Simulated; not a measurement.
# MnH₂SO₅: which moments are parallel?

MnH₂SO₅, monoclinic, space group C2/c (No. 15). Collinear spins, PBEsol+U. Red arrows stand for moments up, blue ones for moments down; the arrows' direction in space is only a way to draw them. Other atoms are drawn small. Thin lines mark a cell that repeats in the calculation.

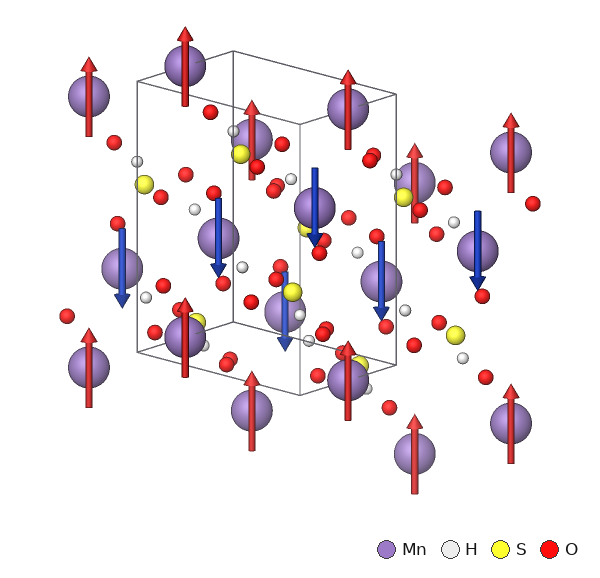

The Mn atoms carry 4.21 μB each, as the program attributes them to the atoms. Counted once each, as many moments point up as down, so the order is antiferromagnetic; the picture shows some atoms more than once. Seen from any one Mn atom, both Mn at 3.96 Å are antiparallel; all four Mn at 5.23 Å are parallel; all four Mn at 5.46 Å are antiparallel. Whether this order is the lowest in energy takes runs of other orders to tell.

Cost of the run (SCF, PBEsol+U, spin-polarised, MnH2SO5, 18 atoms, k-mesh 6×6×6, cutoff 420 eV): 3 s of wall time on 1 × NVIDIA GB200 (shared by up to 2 runs) with 32 threads of Arm Neoverse V2, shared host.
